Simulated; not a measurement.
# Field-gradient calculation of NaBi

The run: field-gradient calculation of NaBi (P4/mmm, 2 atoms in the cell). Method and program: DFT PBE, scalar-relativistic, plane waves, PAW, no spin polarisation.

The structure derives from a Materials Project entry. Figures and captions count atoms from 1; the log counts them from 0 in places.

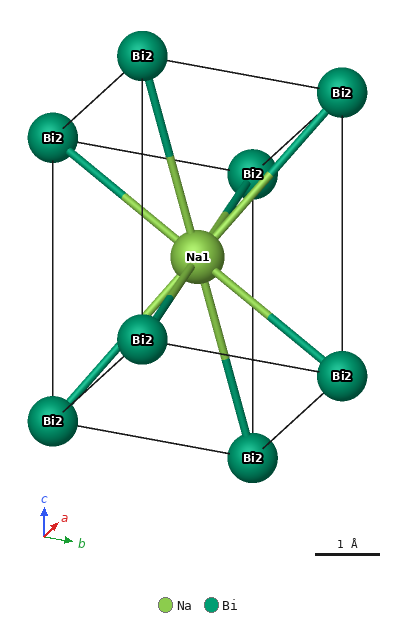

The structure (ball-and-stick view of the cell of the calculation, seen at an oblique angle; atoms are numbered from 1 in the order of the input).

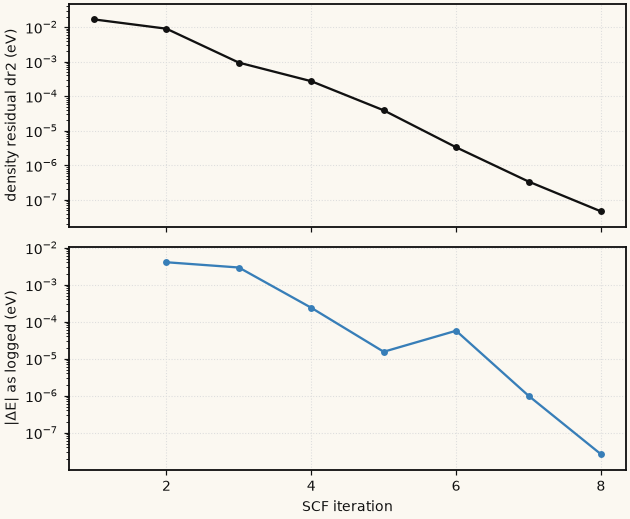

Convergence of the self-consistent field: density residual dr2 and size of the energy change against the SCF iteration. The residual falls at every step.

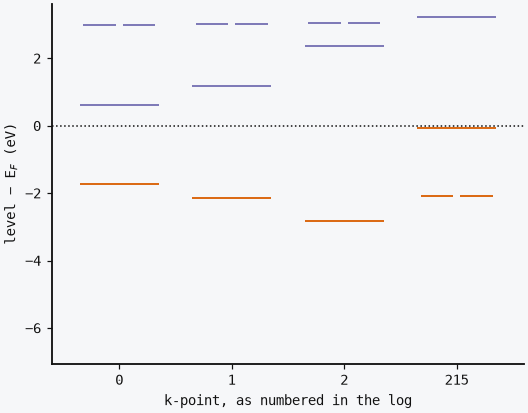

Kohn–Sham levels near the Fermi level (dotted) at the few k-points that the log prints; levels within 0.02 eV of each other stand side by side. The system is metallic on the full mesh.

These pictures come from the run below.

## Input file
```yaml
crystal:
  lattice:
    - [3.4469576388, 0.0, 0.0]
    - [0.0, 3.4469576388, 0.0]
    - [0.0, 0.0, 4.8935664301]
  atoms:
    - { symbol: Na, position: [0.5, 0.5, 0.5] }
    - { symbol: Bi, position: [0.0, 0.0, 0.0] }
basis:
  ecutwfc: 420
  ecutrho_ratio: 4
kpoints:
  mp_grid: { grid: [14, 14, 10] }
hamiltonian:
  xc: pbe
scf:
  occupations: { method: gaussian, width: 0.05 }
output:
  forces: true
  stress: true
  eigenvalues: true
  efg:
    contact_densities: true
    quadrupole_moments_barn: { Bi: -0.516, Na: 0.104 }
```

Run as:
```bash
dft run input.yaml --threads 1 --pin off --max-ram 2560MiB --backend cpu --events-out ev --progress --plain --runs-dir out
```

## What the program printed
```
Bi: output.efg is read without spin–orbit coupling, which moves field gradients at and beside such atoms by some per cent and up to a factor of two; PAW files take it under magnetization.noncollinear and magnetization.spin_orbit
Engine: dft, aarch64-unknown-linux-gnu
Pseudopotentials: kind: paw
Pseudopotential: Na, paw, valence charge 9, recommended cutoff 420 eV (normal), Na.paw
Pseudopotential: Bi, paw, valence charge 15, recommended cutoff 420 eV (normal), Bi.paw
Functional definition: PBE
  parameter kappa = 0.804
  parameter beta = 0.06672455060314922
  exchange = pbe_x(kappa = kappa, mu = beta*pi^2/3)
  correlation = pbe_c(beta = beta)
Crystal: 2 atoms, lattice volume = 58.143 Å³
Basis set: ecut = 420 eV, 1125 PW (Γ), exchange–correlation on 48×48×72 points (8 copies of the dense FFT grid, shifted against one another)
Bands: 16, of which v1, the nominal top of the filled ones, is band 12 counted from 1 (11 counted from 0)
Symmetry: 16 space group operations
Space group: P4/mmm (ITA 123), of the structure as read, at distance tolerance 3.9e-5 Å
k-points: 216 of 1960
Non-local potential: Na, projectors of the file, l = 0: 3, l = 1: 2, l = 2: 1
Non-local potential: Bi, projectors of the file, l = 0: 2, l = 1: 2, l = 2: 2, l = 3: 2
PAW form: soft (Blöchl's): semilocal exchange-correlation on the pseudo side does not see the compensation charge
PAW one-centre angular grid: Na, 110 points (default); XC on 64 Gauss nodes
PAW one-centre angular grid: Bi, 590 points (default); XC on 64 Gauss nodes
Initial density: superposition of atomic densities (neutral atoms: chi_scale 0, normalization atom), corrected by the library's trained network
Initial wavefunctions: pseudopotential atomic-orbital guess
Functional: x = pbe(κ = 0.804, μ = 0.2195149727645171), c = pbe(β = 0.06672455060314922)
SCF iter   1: F=—  HF=-13883.605922 eV  |F-HF|=—  |Δ(HF+E_count)|=         —  Δρ=3.41e-3  dr2=1.67e-2  ethr=1.77e-3  ⟨swp⟩=5.8  Hψ=16921  notcnv=0
preconditioner: auto → Kerker (q_TF=auto, 2.354 Å⁻¹)  [metal: Δε(μ)=0.019 eV  Ē_g=9.160 eV  σ=0.050 eV  W_gap=0.21  n_scr=14 (ndim 8)  ℏωp=11.9 eV  f_vac=0.000  D(μ)=0.68/eV (n_scr^D=2)]
SCF iter   2: F=—  HF=-13883.601870 eV  |F-HF|=—  |Δ(HF+E_count)|=   4.05e-3  Δρ=2.36e-3  dr2=8.99e-3  ethr=6.97e-5  ⟨swp⟩=1.1  Hψ=5218  notcnv=0
SCF iter   3: F=—  HF=-13883.598954 eV  |F-HF|=—  |Δ(HF+E_count)|=   2.92e-3  Δρ=8.49e-4  dr2=9.38e-4  ethr=3.75e-5  ⟨swp⟩=2.0  Hψ=4259  notcnv=0
SCF iter   4: F=—  HF=-13883.598716 eV  |F-HF|=—  |Δ(HF+E_count)|=   2.38e-4  Δρ=5.48e-4  dr2=2.72e-4  ethr=3.91e-6  ⟨swp⟩=2.2  Hψ=4460  notcnv=0
SCF iter   5: F=—  HF=-13883.598701 eV  |F-HF|=—  |Δ(HF+E_count)|=   1.54e-5  Δρ=2.84e-4  dr2=3.91e-5  ethr=1.13e-6  ⟨swp⟩=2.0  Hψ=5133  notcnv=0
SCF iter   6: F=—  HF=-13883.598644 eV  |F-HF|=—  |Δ(HF+E_count)|=   5.70e-5  Δρ=8.26e-5  dr2=3.33e-6  ethr=1.63e-7  ⟨swp⟩=2.0  Hψ=5138  notcnv=0  defer=3
SCF iter   7: F=—  HF=-13883.598643 eV  |F-HF|=—  |Δ(HF+E_count)|=   9.98e-7  Δρ=2.27e-5  dr2=3.40e-7  ethr=1.39e-8  ⟨swp⟩=2.0  Hψ=6005  notcnv=0  defer=4
SCF iter   8: F=-13883.598643 eV  HF=-13883.598643 eV  |F-HF|=3.30e-8  |Δ(HF+E_count)|=   2.62e-8  Δρ=9.04e-6  dr2=4.66e-8  ethr=4.17e-10  ⟨swp⟩=6.7  Hψ=15279  notcnv=0
SCF 1 converged in 8 iterations: F = -13883.598643 eV  dr2 = 4.66e-8
  greatest PAW one-centre occupation: 0.999 electrons in one spin orbital (limit 2), on the Na atom at site 0 (counted from 0), in its partial waves of l = 0
SCF converged after 8 iterations
Free energy (F): -13883.598643 eV
Harris-Foulkes:  -13883.598643 eV  (|F-HF|=3.30e-8)
Internal energy: -13883.597662 eV  (E = F + TS)
E sigma→0 (E₀):  -13883.598152 eV
Entropy (-TS):   -0.000981 eV (-0.491 meV/atom)
Fermi energy:    7.257738 eV
--- Per-component energies (eV) ---
  E_band       = -327.225023
  E_kinetic    = 423.321804
  E_local      = -2809.620935  (includes V_loc(G=0)·N_el)
  E_nonlocal   = 673.996204
  E_hartree    = 952.592568
  E_xc         = -190.059495
  E_vxc        = -194.159181  (∫ρ·V_xc dr)
  E_paw        = -10926.412329  (= ΣΔE_a)
  E_vpaw       = -325.942250  (= ΣTr[D̂ρ^β])
  E_aug_tail   = -0.000478  (compensation charges beyond the density's cutoff)
  E_ewald      = -2007.415001
  E_smearing   = -0.000981  (= −TS)
  E_closure    = 0.000000  (closes the sum)
  Σ components = -13883.598643   (vs F -13883.598643, Δ=0.00e0)
--- Forces (eV/Å), atoms counted from 1 ---
  atom   1  Na     0.00000000     0.00000000     0.00000000
  atom   2  Bi    -0.00000000     0.00000000     0.00000000
  max |Σ_I F_I| component: 5.05e-29 eV/Å
--- Stress (GPa, compression-positive) ---
        0.001372       0.000000       0.000000
        0.000000       0.001372       0.000000
        0.000000       0.000000       0.031855
  P = ⅓ Tr σ = 0.0115 GPa (0.115 kbar)
--- PAW observables at the nuclei: V_zz in 10²¹ V/m², potentials from the cell's mean, atoms counted from 1 ---
  atom   1  Na V_zz =    -0.365768   η = 0.0000   by run symmetry: allowed   C_q = -0.9198 MHz
            electrostatic potential = -979.879395 V   contact ρ = 5905.196685 e/Å³
  atom   2  Bi V_zz =   -57.623225   η = 0.0000   by run symmetry: allowed   C_q = +718.9549 MHz
            electrostatic potential = -17827.128980 V   contact ρ = 17906280.126458 e/Å³
--- Band table (eV; the first three rows and the last of 216) ---
  k-point 0: bands = ["-45.1423", "-17.0533", "-17.0505", "-17.0505", "-15.2160", "-15.0414", "-15.0401", "-14.9965", "-14.9965", "-4.3414", "5.5197", "7.8766", "10.2531", "10.2531", "13.4784", "14.0766"]
  k-point 1: bands = ["-45.1423", "-17.0535", "-17.0506", "-17.0506", "-15.2160", "-15.0411", "-15.0401", "-14.9965", "-14.9965", "-4.3253", "5.1235", "8.4367", "10.2688", "10.2688", "13.5166", "14.1281"]
  k-point 2: bands = ["-45.1423", "-17.0541", "-17.0507", "-17.0507", "-15.2159", "-15.0402", "-15.0401", "-14.9964", "-14.9964", "-4.2823", "4.4394", "9.6119", "10.3109", "10.3109", "13.6231", "14.2826"]
  k-point 215: bands = ["-45.1384", "-17.0899", "-17.0899", "-17.0457", "-15.1438", "-15.0440", "-15.0440", "-14.9602", "-14.9434", "-1.3625", "5.1831", "5.1831", "7.2005", "10.4925", "10.9235", "10.9235"]
```

## Results in brief

- outcome: converged
- space group (tolerance 0.01 Å): P4/mmm (123)
- electrons treated: 24
- free energy: −13883.5986 eV
- Fermi energy: 7.258 eV
- gap on the k-point mesh: none (metallic)
- pressure: 0.01 GPa
- field gradient V_zz (10²¹ V/m²): Na −0.37, Bi −57.62
- largest force (length of the vector): under 0.001 eV/Å
- hardware: 1 thread of Arm Neoverse V2, 128 GiB of memory available, shared host
- wall time: 11 s
- peak memory: 0.56 GiB

Warnings of the run: the field gradients leave out spin–orbit coupling. Spin–orbit coupling is left out, which matters for Bi.
